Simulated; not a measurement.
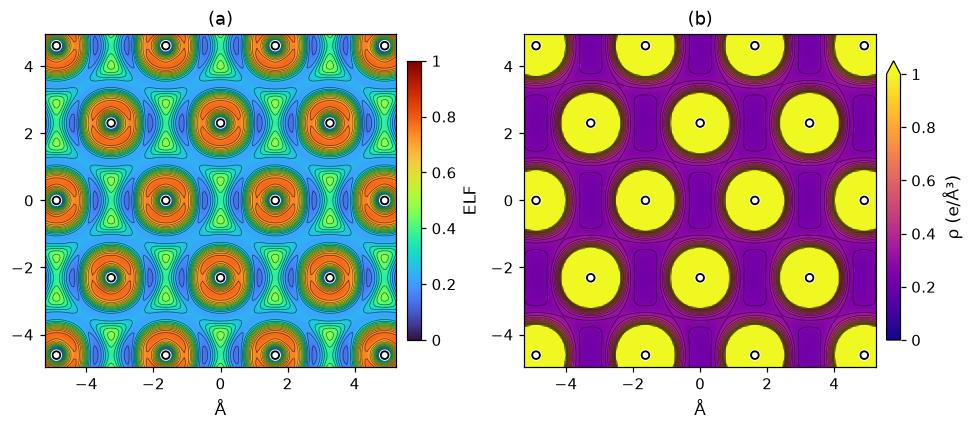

Figure 1: Nb. (a) ELF; (b) valence pseudo-density on the (101) plane of the conventional cell. Circles mark the nuclei in the plane (Nb).

Space group Im-3m; computed pressure about 7 GPa in this cell; computed without spin polarisation.

The calculation used DFT, r2SCAN, PAW with the program's default frozen-core files, scalar-relativistic; relaxation of cell and atoms.

```
CELL_PARAMETERS angstrom
3.26242 0.00000 0.00000
0.00000 3.26242 0.00000
0.00000 0.00000 3.26242
ATOMIC_POSITIONS crystal
Nb 0.00000 0.00000 0.00000
Nb 0.50000 0.50000 0.50000
```

Question: Interpret the plot.

Answer: Atoms in the plane: Nb. Nb–Nb (2.83 Å): ρ is about 0.3 e/Å³ halfway; the ELF is about 0.25 at the midpoint (no localised pair shows between them). Between the atoms the lowest density in this plane is 0.22 e/Å³. The features right at Nb lie inside the PAW spheres, where the map follows smoothed inner orbitals and isn't to be read closely.

Question: Does the calculation make it a metal, or give it a gap?

Answer: It is gapless in this calculation (a metal or semimetal).

The r2SCAN relaxation behind this needed 23 s of wall time on one thread of Intel Xeon 6975P-C (Granite Rapids), with a peak memory of 0.5 GiB. Launch command: `dft run input.yaml --threads 1 --pin off --max-ram 3072MiB --backend cpu --events-out ev --progress --plain --runs-dir out`. The host was shared with other jobs. The program was a development build.
